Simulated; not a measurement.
# From density of states to photoemission: TiGa₃

TiGa₃, tetragonal, space group I4/mmm (No. 139), a = 3.795 Å and c = 8.748 Å. Calculated with the LDA functional (a plane-wave cutoff of 420 eV and 12 × 12 × 12 k-points); the density of states was taken on 18 × 18 × 18 k-points. Each shell's density of states is weighted with its atomic cross section and its angular factor (linearly polarised light, analyser at 10°) and broadened (Gaussian of 0.35 eV, Lorentzian of 0.05 eV growing by 0.03 eV per eV of depth).

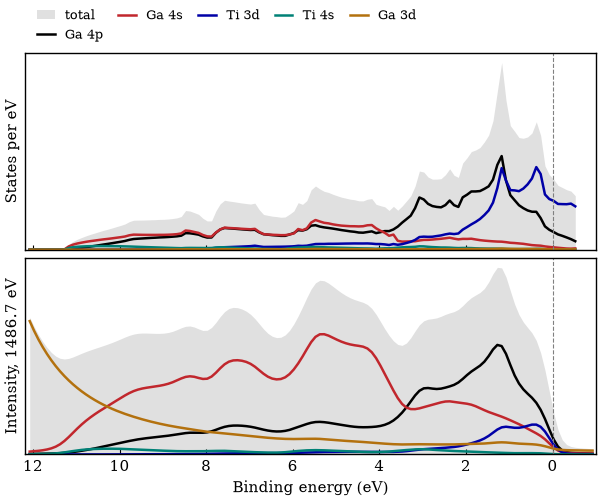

Of the filled states in the plot 25 % are Ga 4s, but they give 57 % of the intensity that these states yield at 1486.7 eV, since their cross section per electron is the larger one. In the plot the spectrum peaks at 1.3 eV (Ga 4p, 58 %), 5.4 eV (Ga 4s, 69 %), 7.4 eV (Ga 4s, 64 %) and 8.4 eV (Ga 4s, 61 %). Another strong line lies outside the plot: Ga 3d at 14.7 eV. Measured levels of such inner shells lie deeper. With the lifetime broadening chosen here, its tail reaches into the plot and counts in the shares.

Kohn–Sham levels stand in for ionisation energies here, which is an approximation.

Cost of the run (SCF, states at listed k-points, bands and DOS, LDA, TiGa3, 4 atoms, k-mesh 12×12×12, cutoff 420 eV, dense mesh 18×18×18): 16 s of wall time on 4 threads of Intel Xeon Platinum 8488C (Sapphire Rapids), shared host.
